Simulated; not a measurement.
# The crystal structure of LaOF

LaOF, trigonal, space group R3̄m (No. 166), with a = 4.048 Å and c = 20.225 Å. The picture shows the structure after relaxing cell and atoms with r²SCAN.

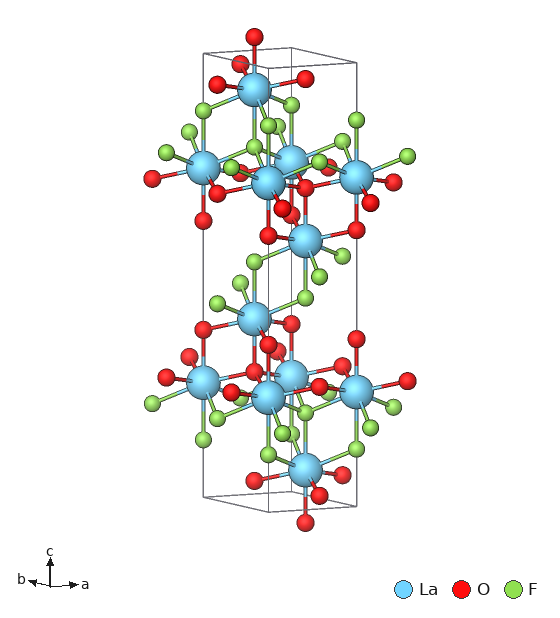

The frame is the conventional cell. Atoms beyond the cell are drawn where they complete the neighbours of those inside.

Around each La lie four O and four F, at the corners of a distorted cube, four at 2.41–2.42 Å and four at 2.58–2.60 Å. Each O is bound to four La. Each F is bound to four La. Taken together, the bonds run through the whole crystal in three dimensions.

With 6 formula units in a cell of 287.1 Å³ the density is 6.04 g/cm³. The structure is taken as given: this run doesn't tell whether it is the form that the compound takes at room conditions.

Measured cost: 30 s on 4 threads of Arm Neoverse V2, shared host (cell relaxation, r2SCAN, LaOF, 6 atoms, k-mesh 8×8×8, cutoff 500 eV).
